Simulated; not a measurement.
# Optical absorption of MgO by r²SCAN, PBEsol and LDA

Periclase (MgO), cubic, space group Fm3̄m (No. 225), a = 4.217 Å. The same cell was run with r²SCAN, PBEsol and LDA on 14 × 14 × 14 k-points with the bands interpolated in between, for independent particles. The plot shows ε₂.

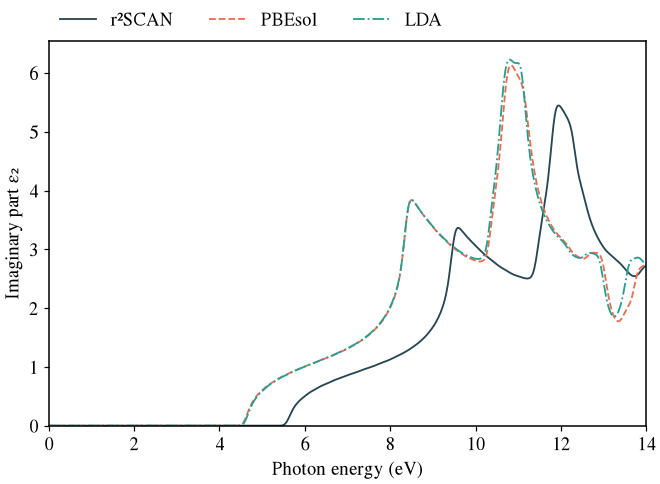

| functional | smallest vertical gap (eV) | ε∞ | one peak of ε₂ (eV) |
| --- | --- | --- | --- |
| r²SCAN | 5.59 | 2.97 | 11.9 |
| PBEsol | 4.60 | 3.33 | 10.8 |
| LDA | 4.62 | 3.34 | 10.8 |

r²SCAN opens the widest vertical gap, 5.59 eV, 0.99 eV more than PBEsol, and has the lowest ε∞. Moved up by 1.10 eV, the curve of PBEsol stays within 13 % of the tallest peak from that of r²SCAN. The attraction between electron and hole is left out; with a gap this wide it binds excitons that shape the first part of a measured spectrum. Local fields are left out. All of these functionals as a rule give too small a gap.

Unless a measurement is named, the values are calculated.

What the underlying runs cost (SCF, optical response and bands, MgO, 2 atoms, k-mesh 9×9×9, dense mesh 14×14×14), all on 4 threads of Arm Neoverse V2, shared host:

| level | cutoff | wall time |
| --- | --- | --- |
| PBEsol | 420 eV | 2.9 s |
| LDA | 420 eV | 2.9 s |
| r2SCAN | 500 eV | 4.9 s |
